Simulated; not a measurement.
# Magnetic order in a calculation of MnAlGe

MnAlGe (space group P4/nmm, No. 129). Collinear spins, PBEsol. Red arrows stand for moments up, blue ones for moments down; the arrows' direction in space is only a way to draw them. Other atoms are drawn small. Thin lines mark a cell that repeats in the calculation.

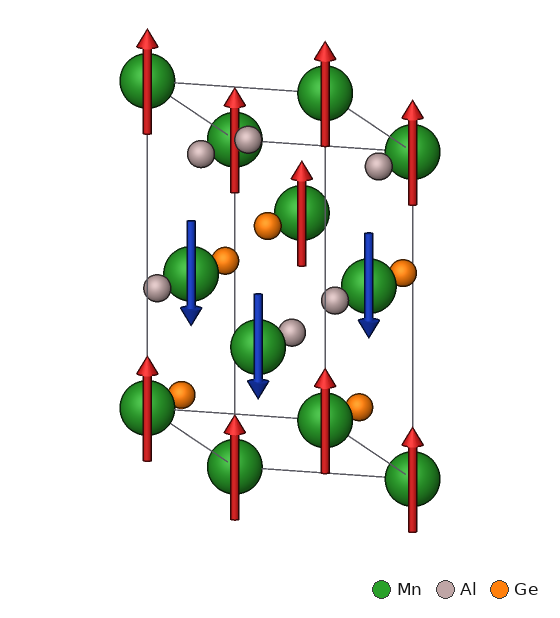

The Mn atoms carry 1.89 μB each, as the program attributes them to the atoms. Counted once each, as many moments point up as down, so the order is antiferromagnetic; the picture shows some atoms more than once. Seen from any one Mn atom, of the 4 Mn at 2.77 Å, 2 are parallel and 2 antiparallel; of the 4 Mn at 3.91 Å, 2 are parallel and 2 antiparallel; all four Mn at 5.54 Å are antiparallel. One run doesn't tell whether another order has a lower energy.

The run (SCF, PBEsol, spin-polarised, MnAlGe, 12 atoms, k-mesh 9×6×6, cutoff 420 eV) took 40 s on 4 threads of Arm Neoverse V1, shared host.
